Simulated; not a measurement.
# FH2NS2Si: single points with varied inputs

Aim: run FH2NS2Si under a spread of inputs, and see what each costs and gives.

Method: the settings change from run to run; program: unnamed code, Gaussian basis.

**1. The geometry**

The geometry comes from an earlier relaxation with PBE0-D4 in a triple-zeta def2 set; it is a stationary point, not always the lowest conformer.

SMILES `N[Si]1(F)SS1`, 7 atoms, charge 0, spin multiplicity 1.

Atoms are counted from 1 here; the program's logs count them from 0.

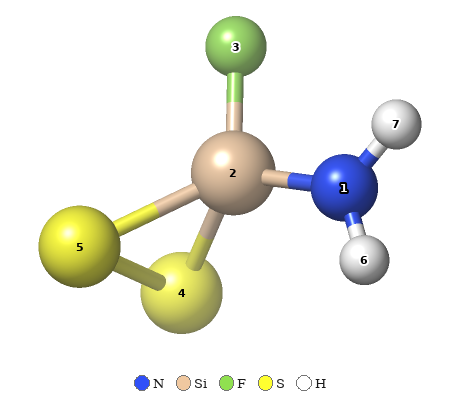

The structure; nitrogen blue, silicon light orange, fluorine green, sulfur yellow, hydrogen white; atoms are numbered from 1 in the order of the file.

**2. BLYP/6-31++G****

This run has D3(BJ) dispersion.

Contents of in.yaml:

```yaml
crystal:
  periodic: [false, false, false]
  atoms:
    - {symbol: N, position_ang: [0.526642, 0.168879, 1.062678]}
    - {symbol: Si, position_ang: [-0.178506, -0.301223, -0.381110]}
    - {symbol: F, position_ang: [-0.192970, -1.884102, -0.336542]}
    - {symbol: S, position_ang: [-1.791143, 0.680219, -1.251641]}
    - {symbol: S, position_ang: [0.182192, 0.634320, -2.202315]}
    - {symbol: H, position_ang: [0.670940, 1.129776, 1.317024]}
    - {symbol: H, position_ang: [0.844045, -0.495769, 1.746207]}
basis:
  gaussian: {orbitals: "6-31++G**"}
hamiltonian: {xc: {name: BLYP}, dispersion: d3bj}
output: {forces: true}
```

Command:

```sh
$ dft run in.yaml --threads 2 --pin off --events-out ev --progress --plain --max-ram 4352MiB
```

What it wrote:

```text
Functional definition: BLYP
  name "BLYP"
  cite "Becke, Phys. Rev. A 38, 3098 (1988) doi:10.1103/PhysRevA.38.3098"
  cite "Lee, Yang & Parr, Phys. Rev. B 37, 785 (1988) doi:10.1103/PhysRevB.37.785"
  parameter beta = 0.0042
  parameter a = 0.04918
  parameter b = 0.132
  parameter c = 0.2533
  parameter d = 0.349
  exchange = b88_x(beta = beta)
  correlation = lyp_c(a = a, b = b, c = c, d = d)
1193 factors; their error is unknown
mean field evaluation 1: about -33776.6502 eV, gradient 8.0e1 eV
mean field evaluation 2: about -33704.1896 eV, gradient 1.5e2 eV
mean field evaluation 4: about -33788.6723 eV, gradient 1.3e1 eV
mean field evaluation 8: about -33789.0781 eV, gradient 3.9e-1 eV
mean field evaluation 16: about -33789.0281 eV, gradient 9.4e-4 eV
mean field -33789.02813482 eV, -1241.7238809288 hartree, gradient 4.7e-5 eV, S^2 0.000000; 0 other end points of the search recorded, 0 dependent functions left out
the calculation of the forces begins
reference -33789.02853009 eV, -1241.7238954545 hartree; 32, 32 occupied and 87, 87 virtual orbitals, 1193 factors
Total energy: -33789.50850987 eV, -1241.7415343863 hartree
Atom 0 at     0.526642     0.168879     1.062678 Å, force     0.137325     0.125857     0.283523 eV/Å
Atom 1 at    -0.178506    -0.301223    -0.381110 Å, force     0.001019     0.774045    -0.034764 eV/Å
Atom 2 at    -0.192970    -1.884102    -0.336542 Å, force    -0.021614    -1.719190     0.035957 eV/Å
Atom 3 at    -1.791143     0.680219    -1.251641 Å, force    -1.509978     0.348489     0.199460 eV/Å
Atom 4 at     0.182192     0.634320    -2.202315 Å, force     1.109001     0.287443    -1.062594 eV/Å
Atom 5 at     0.670940     1.129776     1.317024 Å, force     0.093045     0.534454     0.168193 eV/Å
Atom 6 at     0.844045    -0.495769     1.746207 Å, force     0.191203    -0.351099     0.410226 eV/Å
Dipole moment:     0.294252     0.089588     0.605024 e Å
```

It took 2.7 s on 2 threads of Arm Neoverse V2, shared host.

Largest force 1.720 eV/Å, dipole 3.26 D.

**3. B97/def2-SVP**

This run has charge +1, multiplicity 2, the search for lower states set to off.

in.yaml: that of step 2 with these lines changed.

```diff
@@ -11,4 +11,7 @@
 basis:
-  gaussian: {orbitals: "6-31++G**"}
-hamiltonian: {xc: {name: BLYP}, dispersion: d3bj}
+  gaussian: {orbitals: def2-SVP}
+total_charge: 1
+magnetization: {spin_polarized: true, initial_magnetization: 1}
+hamiltonian: {xc: {name: B97}}
+scf: {lower_state_search: off}
 output: {forces: true}
```

Launched as before.

What it wrote, shortened:

```text
Functional definition: B97
  name "B97"
  cite "Becke, J. Chem. Phys. 107, 8554 (1997) doi:10.1063/1.475007"
[...]
      + integral(e_c_pw_opposite_spin*poly(b97_u_opposite, cos0, cos1, cos2))
[...]
857 factors; integrals over basis functions are off by at most 1.0e-3 eV
[...]
mean field -33764.48646317 eV, -1240.8219911304 hartree, gradient 6.5e-6 eV, S^2 0.754084; 0 other end points of the search recorded, 0 dependent functions left out
[...]
reference -33764.48648100 eV, -1240.8219917859 hartree; 32, 31 occupied and 60, 61 virtual orbitals, 857 factors
Total energy: -33764.48648100 eV, -1240.8219917859 hartree
Atom 0 at     0.526642     0.168879     1.062678 Å, force    -0.459912     0.467324    -0.977849 eV/Å
Atom 1 at    -0.178506    -0.301223    -0.381110 Å, force     1.176056    -1.327203     2.507512 eV/Å
Atom 2 at    -0.192970    -1.884102    -0.336542 Å, force    -0.224219    -0.511443    -0.442274 eV/Å
Atom 3 at    -1.791143     0.680219    -1.251641 Å, force     0.002096     0.634581    -1.128036 eV/Å
Atom 4 at     0.182192     0.634320    -2.202315 Å, force    -0.859078     0.654853    -0.712880 eV/Å
Atom 5 at     0.670940     1.129776     1.317024 Å, force     0.165594     0.567857     0.318423 eV/Å
Atom 6 at     0.844045    -0.495769     1.746207 Å, force     0.199463    -0.485971     0.435104 eV/Å
Dipole moment:     0.134219     0.472359     0.254037 e Å
Checks for a lower state left out: stability, starts, cluster_reference, orbital_swaps, neighbouring_geometries, increment
```

It took 5.5 s on 2 threads of Arm Neoverse V2, shared host.

Largest force 3.071 eV/Å, ⟨S²⟩ 0.754.

**4. BHLYP/cc-pVDZ**

Set apart from the defaults: a point charge of 1.00 e beside it.

in.yaml: that of step 3 with these lines changed.

```diff
@@ -11,7 +11,4 @@
 basis:
-  gaussian: {orbitals: def2-SVP}
-total_charge: 1
-magnetization: {spin_polarized: true, initial_magnetization: 1}
-hamiltonian: {xc: {name: B97}}
-scf: {lower_state_search: off}
+  gaussian: {orbitals: cc-pVDZ, point_charges: [{charge: 1.00, position_ang: [5.268, 0.188, -0.858]}]}
+hamiltonian: {xc: {name: BHLYP}}
 output: {forces: true}
```

Same command.

What it wrote, shortened:

```text
Functional definition: BHLYP
  name "BHLYP"
  cite "Becke, J. Chem. Phys. 98, 1372 (1993) doi:10.1063/1.464304"
  cite "Becke, Phys. Rev. A 38, 3098 (1988) doi:10.1103/PhysRevA.38.3098"
  cite "Lee, Yang & Parr, Phys. Rev. B 37, 785 (1988) doi:10.1103/PhysRevB.37.785"
[...]
920 factors; integrals over basis functions are off by at most 1.3e-3 eV
[...]
mean field -33788.99585595 eV, -1241.7226947020 hartree, gradient 4.5e-5 eV, S^2 0.000000; 0 other end points of the search recorded, 0 dependent functions left out
[...]
reference -33788.99601137 eV, -1241.7227004137 hartree; 32, 32 occupied and 60, 60 virtual orbitals, 920 factors
Total energy: -33788.99601137 eV, -1241.7227004137 hartree
Atom 0 at     0.526642     0.168879     1.062678 Å, force     0.598647     0.128880     0.270238 eV/Å
Atom 1 at    -0.178506    -0.301223    -0.381110 Å, force    -0.509553     1.001691    -0.001212 eV/Å
Atom 2 at    -0.192970    -1.884102    -0.336542 Å, force     0.113731    -1.410029     0.018793 eV/Å
Atom 3 at    -1.791143     0.680219    -1.251641 Å, force    -0.523761     0.128564     0.104037 eV/Å
Atom 4 at     0.182192     0.634320    -2.202315 Å, force     0.586111     0.136068    -0.536527 eV/Å
Atom 5 at     0.670940     1.129776     1.317024 Å, force    -0.126691     0.029494     0.083325 eV/Å
Atom 6 at     0.844045    -0.495769     1.746207 Å, force    -0.131046    -0.017647     0.105414 eV/Å
Dipole moment:     0.089173     0.120930     0.660886 e Å
```

Run time: 2.8 s. Hardware: 2 threads of Arm Neoverse V2, shared host.

Largest force 1.415 eV/Å, dipole 3.26 D.

**5. CAM-B3LYP/pcseg-2**

Set apart from the defaults: atoms shaken by 0.03 Å, D3(BJ) dispersion, the search for lower states set to light.

Contents of in.yaml:

```yaml
crystal:
  periodic: [false, false, false]
  atoms:
    - {symbol: N, position_ang: [0.519766, 0.198472, 1.082849]}
    - {symbol: Si, position_ang: [-0.171486, -0.348436, -0.372647]}
    - {symbol: F, position_ang: [-0.229595, -1.871300, -0.327376]}
    - {symbol: S, position_ang: [-1.775478, 0.641576, -1.240318]}
    - {symbol: S, position_ang: [0.227117, 0.616441, -2.262833]}
    - {symbol: H, position_ang: [0.660467, 1.157630, 1.325957]}
    - {symbol: H, position_ang: [0.880211, -0.585091, 1.720261]}
basis:
  gaussian: {orbitals: pcseg-2}
hamiltonian: {xc: {name: CAM-B3LYP}, dispersion: d3bj}
scf: {lower_state_search: light}
output: {forces: true}
```

Launched as before.

What it wrote, shortened:

```text
Functional definition: CAM-B3LYP
  name "CAM-B3LYP"
  cite "Yanai, Tew & Handy, Chem. Phys. Lett. 393, 51 (2004) doi:10.1016/j.cplett.2004.06.011"
  cite "Iikura, Tsuneda, Yanai & Hirao, J. Chem. Phys. 115, 3540 (2001) doi:10.1063/1.1383587"
  cite "Becke, Phys. Rev. A 38, 3098 (1988) doi:10.1103/PhysRevA.38.3098"
  cite "Lee, Yang & Parr, Phys. Rev. B 37, 785 (1988) doi:10.1103/PhysRevB.37.785"
  cite "Vosko, Wilk & Nusair, Can. J. Phys. 58, 1200 (1980) doi:10.1139/p80-159"
[...]
  # Exact exchange under (alpha + beta erf(omega r))/r, Becke's under what is left of 1/r.
[...]
1204 factors; their error is unknown
251 factors; integrals over basis functions are off by at most 3.7e-5 eV
[...]
mean field -33794.20449653 eV, -1241.9141087128 hartree, gradient 6.0e-6 eV, S^2 0.000000; 0 other end points of the search recorded, 0 dependent functions left out
[...]
reference -33794.20461710 eV, -1241.9141131438 hartree; 32, 32 occupied and 158, 158 virtual orbitals, 1204 factors
Total energy: -33794.39399803 eV, -1241.9210727646 hartree
Atom 0 at     0.519766     0.198472     1.082849 Å, force     0.231649    -2.993291     0.219536 eV/Å
Atom 1 at    -0.171486    -0.348436    -0.372647 Å, force     0.285647     3.434670    -0.478155 eV/Å
Atom 2 at    -0.229595    -1.871300    -0.327376 Å, force     0.124977    -2.197522     0.190945 eV/Å
Atom 3 at    -1.775478     0.641576    -1.240318 Å, force     0.456740     0.027612    -0.272771 eV/Å
Atom 4 at     0.227117     0.616441    -2.262833 Å, force    -0.632356    -0.566112     1.197462 eV/Å
Atom 5 at     0.660467     1.157630     1.325957 Å, force     0.178221     0.011267     0.269963 eV/Å
Atom 6 at     0.880211    -0.585091     1.720261 Å, force    -0.644879     2.283376    -1.126980 eV/Å
Dipole moment:     0.320458    -0.024975     0.661369 e Å
```

It took 6 s on 2 threads of Arm Neoverse V2, shared host; peak memory 0.59 GiB.

Largest force 3.480 eV/Å, dipole 3.53 D.

**6. LC-wPBE/def2-mTZVP**

Set apart from the defaults: the search for lower states set to light.

Contents of in.yaml:

```yaml
crystal:
  periodic: [false, false, false]
  atoms:
    - {symbol: N, position_ang: [0.526642, 0.168879, 1.062678]}
    - {symbol: Si, position_ang: [-0.178506, -0.301223, -0.381110]}
    - {symbol: F, position_ang: [-0.192970, -1.884102, -0.336542]}
    - {symbol: S, position_ang: [-1.791143, 0.680219, -1.251641]}
    - {symbol: S, position_ang: [0.182192, 0.634320, -2.202315]}
    - {symbol: H, position_ang: [0.670940, 1.129776, 1.317024]}
    - {symbol: H, position_ang: [0.844045, -0.495769, 1.746207]}
basis:
  gaussian: {orbitals: def2-mTZVP}
hamiltonian: {xc: {name: LC-wPBE}}
scf: {lower_state_search: light}
output: {forces: true}
```

Same command.

What it wrote, shortened:

```text
Functional definition: LC-wPBE
  name "LC-wPBE"
  cite "Vydrov & Scuseria, J. Chem. Phys. 125, 234109 (2006) doi:10.1063/1.2409292"
  cite "Heyd & Scuseria, J. Chem. Phys. 120, 7274 (2004) doi:10.1063/1.1668634"
  cite "Ernzerhof & Perdew, J. Chem. Phys. 109, 3313 (1998) doi:10.1063/1.476928"
  cite "Perdew, Burke & Ernzerhof, Phys. Rev. Lett. 77, 3865 (1996) doi:10.1103/PhysRevLett.77.3865"
  parent pbe
[...]
1035 factors; their error is unknown
357 factors; integrals over basis functions are off by at most 1.1e-5 eV
[...]
mean field -33781.81446140 eV, -1241.4587833202 hartree, gradient 3.9e-5 eV, S^2 0.000000; 0 other end points of the search recorded, 0 dependent functions left out
[...]
reference -33781.81446141 eV, -1241.4587833204 hartree; 32, 32 occupied and 78, 78 virtual orbitals, 1035 factors
Total energy: -33781.81446141 eV, -1241.4587833204 hartree
Atom 0 at     0.526642     0.168879     1.062678 Å, force    -0.033880    -0.007298    -0.070942 eV/Å
Atom 1 at    -0.178506    -0.301223    -0.381110 Å, force    -0.091854     0.442456    -0.210810 eV/Å
Atom 2 at    -0.192970    -1.884102    -0.336542 Å, force    -0.022326    -0.350760    -0.030122 eV/Å
Atom 3 at    -1.791143     0.680219    -1.251641 Å, force     0.262075    -0.075636    -0.026038 eV/Å
Atom 4 at     0.182192     0.634320    -2.202315 Å, force    -0.186323    -0.065253     0.189991 eV/Å
Atom 5 at     0.670940     1.129776     1.317024 Å, force     0.030583     0.104985     0.058991 eV/Å
Atom 6 at     0.844045    -0.495769     1.746207 Å, force     0.041726    -0.048494     0.088931 eV/Å
Dipole moment:     0.325743     0.083255     0.670364 e Å
```

Wall time 2.1 s (2 threads of Arm Neoverse V2, shared host).

Largest force 0.499 eV/Å, dipole 3.60 D.

[end of part 1 of 2]
